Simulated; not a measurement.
# Re: a two-dimensional strain map, part 2 of 3

The task, for Re: map the energy over biaxial and axial strain.

DFT r2SCAN, scalar-relativistic, plane waves, PAW. Earlier steps stand in the parts before.

## 12. Point p = -0.050, q = -0.025

input.yaml

```yaml
crystal:
  lattice:
    - [0.0, 1.87625, 1.925625]
    - [1.87625, 0.0, 1.925625]
    - [1.87625, 1.87625, 0.0]
  atoms:
    - { symbol: Re, position: [0.0, 0.0, 0.0] }
basis:
  ecutwfc: 500
kpoints:
  mp_grid: { grid: [20, 20, 20] }
hamiltonian:
  xc: r2scan
scf:
  occupations: { method: gaussian, width: 0.15 }
output:
  forces: true
  stress: true
  eigenvalues: true
```

On the command line:

```console
dft run input.yaml --threads 1 --pin off --max-ram 2560MiB --backend cpu --events-out ev --progress --plain --runs-dir out
```

Standard output, cut to the lines that bear on the results:

```text
[...]
SCF converged after 6 iterations
Free energy (F): -10880.614752 eV
[...]
E sigma→0 (E₀):  -10880.610624 eV
Entropy (-TS):   -0.008257 eV (-8.257 meV/atom)
Fermi energy:    26.519264 eV
[...]
--- Forces (eV/Å), atoms counted from 1 ---
  atom   1  Re    -0.00000000     0.00000000    -0.00000000
[...]
--- Stress (GPa, compression-positive) ---
       42.593735       0.000000       0.000000
        0.000000      42.593735       0.000000
        0.000000       0.000000      32.497659
  P = ⅓ Tr σ = 39.2284 GPa (392.284 kbar)
--- Band table (eV; the first three rows and the last of 641) ---
  k-point 0: bands = ["-55.5199", "-15.9910", "-15.9708", "-15.9708", "15.2825", "23.9257", "24.3747", "24.3747", "27.7316", "28.3620", "39.9622", "45.7181"]
[...]
```

It took 6.2 s on 1 thread of Oxide Virtual Turin-like (Zen 5), shared host; peak memory 0.47 GiB.

## 13. p = -0.050, q = 0.025

input.yaml: that of step 12 with these lines changed.

```diff
@@ -2,4 +2,4 @@
   lattice:
-    - [0.0, 1.87625, 1.925625]
-    - [1.87625, 0.0, 1.925625]
+    - [0.0, 1.87625, 2.024375]
+    - [1.87625, 0.0, 2.024375]
     - [1.87625, 1.87625, 0.0]
```

On the command line:

```console
dft run input.yaml --threads 1 --pin off --max-ram 2560MiB --backend cpu --events-out ev --progress --plain --runs-dir out
```

Standard output, cut to the lines that bear on the results:

```text
[...]
SCF converged after 6 iterations
Free energy (F): -10880.675948 eV
[...]
E sigma→0 (E₀):  -10880.671403 eV
Entropy (-TS):   -0.009091 eV (-9.091 meV/atom)
Fermi energy:    25.065154 eV
[...]
--- Forces (eV/Å), atoms counted from 1 ---
  atom   1  Re     0.00000000     0.00000000    -0.00000000
[...]
--- Stress (GPa, compression-positive) ---
       24.201280       0.000000       0.000000
        0.000000      24.201280       0.000000
        0.000000       0.000000      -2.891547
  P = ⅓ Tr σ = 15.1703 GPa (151.703 kbar)
--- Band table (eV; the first three rows and the last of 641) ---
  k-point 0: bands = ["-57.0091", "-17.6100", "-17.5355", "-17.5355", "14.1421", "22.0976", "23.3754", "23.3754", "25.5257", "27.3078", "38.6141", "42.8948"]
[...]
```

Wall time 11 s (1 thread of Oxide Virtual Turin-like (Zen 5), shared host); peak memory 0.49 GiB.

## 14. At p = -0.025, q = -0.050

input.yaml: that of step 13 with these lines changed.

```diff
@@ -2,5 +2,5 @@
   lattice:
-    - [0.0, 1.87625, 2.024375]
-    - [1.87625, 0.0, 2.024375]
-    - [1.87625, 1.87625, 0.0]
+    - [0.0, 1.925625, 1.87625]
+    - [1.925625, 0.0, 1.87625]
+    - [1.925625, 1.925625, 0.0]
   atoms:
```

On the command line:

```console
dft run input.yaml --threads 1 --pin off --max-ram 2560MiB --backend cpu --events-out ev --progress --plain --runs-dir out
```

Standard output, cut to the lines that bear on the results:

```text
Warning: RAYON_NUM_THREADS=1 ignored (pool sized by the plan → 1); use --threads N
[...]
[... 3 set-up lines as earlier in the session ...]
[...]
Crystal: 1 atoms, lattice volume = 13.914 Å³
Basis set: ecut = 500 eV, 339 PW (Γ), exchange–correlation on 80×80×80 points (64 copies of the dense FFT grid, shifted against one another)
[...]
--- Forces (eV/Å), atoms counted from 1 ---
  atom   1  Re     0.00000000     0.00000000     0.00000000
[...]
--- Stress (GPa, compression-positive) ---
       22.764588       0.000000      -0.000000
        0.000000      22.764588      -0.000000
       -0.000000      -0.000000      31.470116
  P = ⅓ Tr σ = 25.6664 GPa (256.664 kbar)
--- Band table (eV; the first three rows and the last of 641) ---
  k-point 0: bands = ["-56.3015", "-16.8154", "-16.8154", "-16.8029", "14.6788", "23.3914", "23.3914", "23.8167", "26.9281", "27.5057", "39.2065", "45.1630"]
[...]
```

Wall time 6.7 s (1 thread of Oxide Virtual Turin-like (Zen 5), shared host); peak memory 0.48 GiB.

## 15. p = -0.025, q = 0.000

input.yaml: that of step 14 with these lines changed.

```diff
@@ -2,4 +2,4 @@
   lattice:
-    - [0.0, 1.925625, 1.87625]
-    - [1.925625, 0.0, 1.87625]
+    - [0.0, 1.925625, 1.975]
+    - [1.925625, 0.0, 1.975]
     - [1.925625, 1.925625, 0.0]
@@ -19 +19,5 @@
   eigenvalues: true
+  write_density: true
+  write_potential: true
+  elf: true
+  volumetric_format: npy
```

On the command line:

```console
dft run input.yaml --threads 1 --pin off --max-ram 2560MiB --backend cpu --events-out ev --progress --plain --runs-dir out
```

Standard output, cut to the lines that bear on the results:

```text
[...]
SCF converged after 6 iterations
Free energy (F): -10880.749738 eV
[...]
E sigma→0 (E₀):  -10880.745441 eV
Entropy (-TS):   -0.008592 eV (-8.592 meV/atom)
Fermi energy:    24.260912 eV
[...]
--- Forces (eV/Å), atoms counted from 1 ---
  atom   1  Re     0.00000000    -0.00000000    -0.00000000
[...]
--- Stress (GPa, compression-positive) ---
        5.441868       0.000000       0.000000
        0.000000       5.441868       0.000000
        0.000000       0.000000      -2.539470
  P = ⅓ Tr σ = 2.7814 GPa (27.814 kbar)
--- Band table (eV; the first three rows and the last of 641) ---
  k-point 0: bands = ["-57.8005", "-18.4115", "-18.3943", "-18.3943", "13.5442", "21.9380", "22.3421", "22.3421", "25.3591", "25.9092", "37.7542", "43.1554"]
[...]
```

It took 12 s on 1 thread of Oxide Virtual Turin-like (Zen 5), shared host; peak memory 0.5 GiB.

The maps below are laid out on this run's own conventional cell (a, b, c = 2.723, 2.723, 3.950 Å).

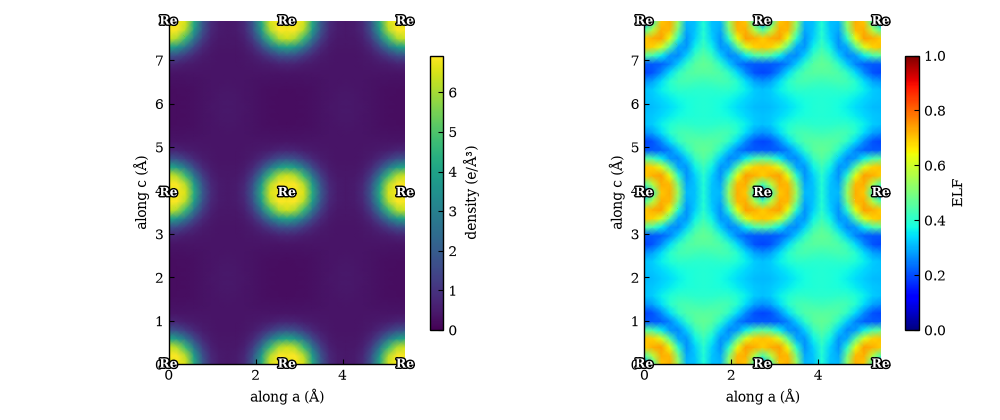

Density (left) and ELF (right) in a lattice plane of the grid's cell (edges 2.72 and 3.95 Å, at 0.000 of the third edge), which holds Re. Only atoms in the plane are labelled. Both are smooth fields of the valence electrons: close to the nuclei they are not physical.

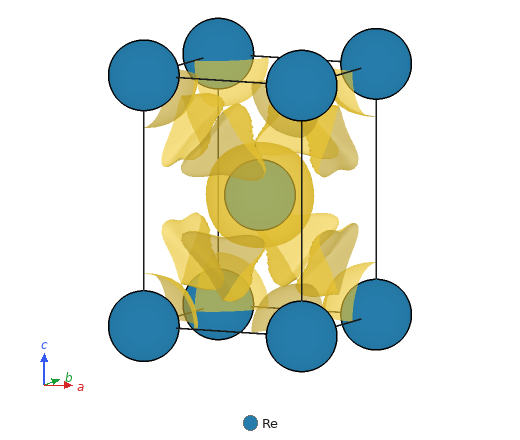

Surface of ELF = 0.41, drawn in one cell.

Outside the cores ELF peaks at 0.47 between the atoms, 1.7 Å from Re.

## 16. At p = -0.025, q = 0.050

input.yaml

```yaml
crystal:
  lattice:
    - [0.0, 1.925625, 2.07375]
    - [1.925625, 0.0, 2.07375]
    - [1.925625, 1.925625, 0.0]
  atoms:
    - { symbol: Re, position: [0.0, 0.0, 0.0] }
basis:
  ecutwfc: 500
kpoints:
  mp_grid: { grid: [20, 20, 20] }
hamiltonian:
  xc: r2scan
scf:
  occupations: { method: gaussian, width: 0.15 }
output:
  forces: true
  stress: true
  eigenvalues: true
```

On the command line:

```console
dft run input.yaml --threads 1 --pin off --max-ram 2560MiB --backend cpu --events-out ev --progress --plain --runs-dir out
```

Standard output, cut to the lines that bear on the results:

```text
[...]
SCF converged after 6 iterations
Free energy (F): -10880.675650 eV
[...]
E sigma→0 (E₀):  -10880.670618 eV
Entropy (-TS):   -0.010065 eV (-10.065 meV/atom)
Fermi energy:    22.941581 eV
[...]
--- Forces (eV/Å), atoms counted from 1 ---
  atom   1  Re     0.00000000     0.00000000     0.00000000
[...]
--- Stress (GPa, compression-positive) ---
       -6.751876       0.000000       0.000000
        0.000000      -6.751876       0.000000
        0.000000      -0.000000     -28.607625
  P = ⅓ Tr σ = -14.0371 GPa (-140.371 kbar)
--- Band table (eV; the first three rows and the last of 641) ---
  k-point 0: bands = ["-59.1668", "-19.8795", "-19.8151", "-19.8151", "12.5346", "20.2689", "21.4182", "21.4182", "23.3708", "24.9287", "36.5069", "40.5780"]
[...]
```

It took 7.4 s on 1 thread of Oxide Virtual Turin-like (Zen 5), shared host; peak memory 0.51 GiB.

## 17. p = 0.000, q = -0.025

input.yaml: that of step 16 with these lines changed.

```diff
@@ -2,5 +2,5 @@
   lattice:
-    - [0.0, 1.925625, 2.07375]
-    - [1.925625, 0.0, 2.07375]
-    - [1.925625, 1.925625, 0.0]
+    - [0.0, 1.975, 1.925625]
+    - [1.975, 0.0, 1.925625]
+    - [1.975, 1.975, 0.0]
   atoms:
```

On the command line:

```console
dft run input.yaml --threads 1 --pin off --max-ram 2560MiB --backend cpu --events-out ev --progress --plain --runs-dir out
```

Standard output, cut to the lines that bear on the results:

```text
[...]
SCF converged after 6 iterations
Free energy (F): -10880.745076 eV
[...]
E sigma→0 (E₀):  -10880.740664 eV
Entropy (-TS):   -0.008823 eV (-8.823 meV/atom)
Fermi energy:    23.553936 eV
[...]
--- Forces (eV/Å), atoms counted from 1 ---
  atom   1  Re     0.00000000     0.00000000     0.00000000
[...]
--- Stress (GPa, compression-positive) ---
       -9.097653       0.000000       0.000000
        0.000000      -9.097653       0.000000
        0.000000       0.000000      -2.155672
  P = ⅓ Tr σ = -6.7837 GPa (-67.837 kbar)
--- Band table (eV; the first three rows and the last of 641) ---
  k-point 0: bands = ["-58.5193", "-19.1611", "-19.1611", "-19.1503", "13.0105", "21.4453", "21.4453", "21.8283", "24.6241", "25.1298", "37.0573", "42.6300"]
[...]
```

Run time: 6.9 s. Hardware: 1 thread of Oxide Virtual Turin-like (Zen 5), shared host; peak memory 0.52 GiB.

## 18. Point p = 0.000, q = 0.025

input.yaml: that of step 17 with these lines changed.

```diff
@@ -2,4 +2,4 @@
   lattice:
-    - [0.0, 1.975, 1.925625]
-    - [1.975, 0.0, 1.925625]
+    - [0.0, 1.975, 2.024375]
+    - [1.975, 0.0, 2.024375]
     - [1.975, 1.975, 0.0]
```

On the command line:

```console
dft run input.yaml --threads 1 --pin off --max-ram 2560MiB --backend cpu --events-out ev --progress --plain --runs-dir out
```

Standard output, cut to the lines that bear on the results:

```text
[...]
SCF converged after 6 iterations
Free energy (F): -10880.672448 eV
[...]
E sigma→0 (E₀):  -10880.667877 eV
Entropy (-TS):   -0.009143 eV (-9.143 meV/atom)
Fermi energy:    22.202484 eV
[...]
--- Forces (eV/Å), atoms counted from 1 ---
  atom   1  Re     0.00000000     0.00000000     0.00000000
[...]
--- Stress (GPa, compression-positive) ---
      -20.554359       0.000000       0.000000
        0.000000     -20.554359       0.000000
        0.000000       0.000000     -26.924428
  P = ⅓ Tr σ = -22.6777 GPa (-226.777 kbar)
--- Band table (eV; the first three rows and the last of 641) ---
  k-point 0: bands = ["-59.8978", "-20.6129", "-20.5980", "-20.5980", "12.0049", "20.1134", "20.4771", "20.4771", "23.1908", "23.6720", "35.7162", "40.7831"]
[...]
```

It took 7.8 s on 1 thread of Oxide Virtual Turin-like (Zen 5), shared host; peak memory 0.53 GiB.

## 19. p = 0.025, q = -0.050

input.yaml: that of step 18 with these lines changed.

```diff
@@ -2,5 +2,5 @@
   lattice:
-    - [0.0, 1.975, 2.024375]
-    - [1.975, 0.0, 2.024375]
-    - [1.975, 1.975, 0.0]
+    - [0.0, 2.024375, 1.87625]
+    - [2.024375, 0.0, 1.87625]
+    - [2.024375, 2.024375, 0.0]
   atoms:
```

On the command line:

```console
dft run input.yaml --threads 1 --pin off --max-ram 2560MiB --backend cpu --events-out ev --progress --plain --runs-dir out
```

Standard output, cut to the lines that bear on the results:

```text
Warning: RAYON_NUM_THREADS=1 ignored (pool sized by the plan → 1); use --threads N
[...]
[... 3 set-up lines as earlier in the session ...]
[...]
Crystal: 1 atoms, lattice volume = 15.378 Å³
Basis set: ecut = 500 eV, 371 PW (Γ), exchange–correlation on 96×96×96 points (64 copies of the dense FFT grid, shifted against one another)
[...]
--- Forces (eV/Å), atoms counted from 1 ---
  atom   1  Re     0.00000000     0.00000000     0.00000000
[...]
--- Stress (GPa, compression-positive) ---
      -19.396114       0.000000       0.000000
        0.000000     -19.396114       0.000000
        0.000000       0.000000      -3.426616
  P = ⅓ Tr σ = -14.0729 GPa (-140.729 kbar)
--- Band table (eV; the first three rows and the last of 641) ---
  k-point 0: bands = ["-59.1716", "-19.8467", "-19.8467", "-19.8304", "12.5339", "20.6772", "20.6772", "21.7655", "23.4393", "24.8244", "36.5194", "41.2967"]
[...]
```

Run time: 7.5 s. Hardware: 1 thread of Oxide Virtual Turin-like (Zen 5), shared host; peak memory 0.52 GiB.

## 20. p = 0.025, q = 0.000

input.yaml: that of step 19 with these lines changed.

```diff
@@ -2,4 +2,4 @@
   lattice:
-    - [0.0, 2.024375, 1.87625]
-    - [2.024375, 0.0, 1.87625]
+    - [0.0, 2.024375, 1.975]
+    - [2.024375, 0.0, 1.975]
     - [2.024375, 2.024375, 0.0]
```

On the command line:

```console
dft run input.yaml --threads 1 --pin off --max-ram 2560MiB --backend cpu --events-out ev --progress --plain --runs-dir out
```

Standard output, cut to the lines that bear on the results:

```text
[...]
SCF converged after 6 iterations
Free energy (F): -10880.608525 eV
[...]
E sigma→0 (E₀):  -10880.603751 eV
Entropy (-TS):   -0.009549 eV (-9.549 meV/atom)
Fermi energy:    21.556601 eV
[...]
--- Forces (eV/Å), atoms counted from 1 ---
  atom   1  Re     0.00000000     0.00000000     0.00000000
[...]
--- Stress (GPa, compression-positive) ---
      -31.056035       0.000000      -0.000000
        0.000000     -31.056035      -0.000000
       -0.000000      -0.000000     -25.521586
  P = ⅓ Tr σ = -29.2112 GPa (-292.112 kbar)
--- Band table (eV; the first three rows and the last of 641) ---
  k-point 0: bands = ["-60.5582", "-21.2954", "-21.2954", "-21.2860", "11.5308", "19.6580", "19.6580", "20.0031", "22.5178", "22.9615", "35.0720", "40.2838"]
[...]
```

Run time: 9.5 s. Hardware: 1 thread of Oxide Virtual Turin-like (Zen 5), shared host; peak memory 0.53 GiB.

## 21. Point p = 0.025, q = 0.050

input.yaml: that of step 20 with these lines changed.

```diff
@@ -2,4 +2,4 @@
   lattice:
-    - [0.0, 2.024375, 1.975]
-    - [2.024375, 0.0, 1.975]
+    - [0.0, 2.024375, 2.07375]
+    - [2.024375, 0.0, 2.07375]
     - [2.024375, 2.024375, 0.0]
```

On the command line:

```console
dft run input.yaml --threads 1 --pin off --max-ram 2560MiB --backend cpu --events-out ev --progress --plain --runs-dir out
```

Standard output, cut to the lines that bear on the results:

```text
Warning: RAYON_NUM_THREADS=1 ignored (pool sized by the plan → 1); use --threads N
[...]
[... 3 set-up lines as earlier in the session ...]
[...]
Crystal: 1 atoms, lattice volume = 16.997 Å³
Basis set: ecut = 500 eV, 427 PW (Γ), exchange–correlation on 96×96×96 points (64 copies of the dense FFT grid, shifted against one another)
[...]
--- Forces (eV/Å), atoms counted from 1 ---
  atom   1  Re     0.00000000    -0.00000000    -0.00000000
[...]
--- Stress (GPa, compression-positive) ---
      -38.141360       0.000000       0.000000
        0.000000     -38.141360      -0.000000
        0.000000       0.000000     -43.337010
  P = ⅓ Tr σ = -39.8732 GPa (-398.732 kbar)
--- Band table (eV; the first three rows and the last of 641) ---
  k-point 0: bands = ["-61.8223", "-22.6159", "-22.6025", "-22.6025", "10.6355", "18.4370", "18.7642", "18.7642", "21.2075", "21.6298", "33.8307", "38.5815"]
[...]
```

It took 11 s on 1 thread of Oxide Virtual Turin-like (Zen 5), shared host; peak memory 0.53 GiB.

(Part 2 of 3 ends here.)
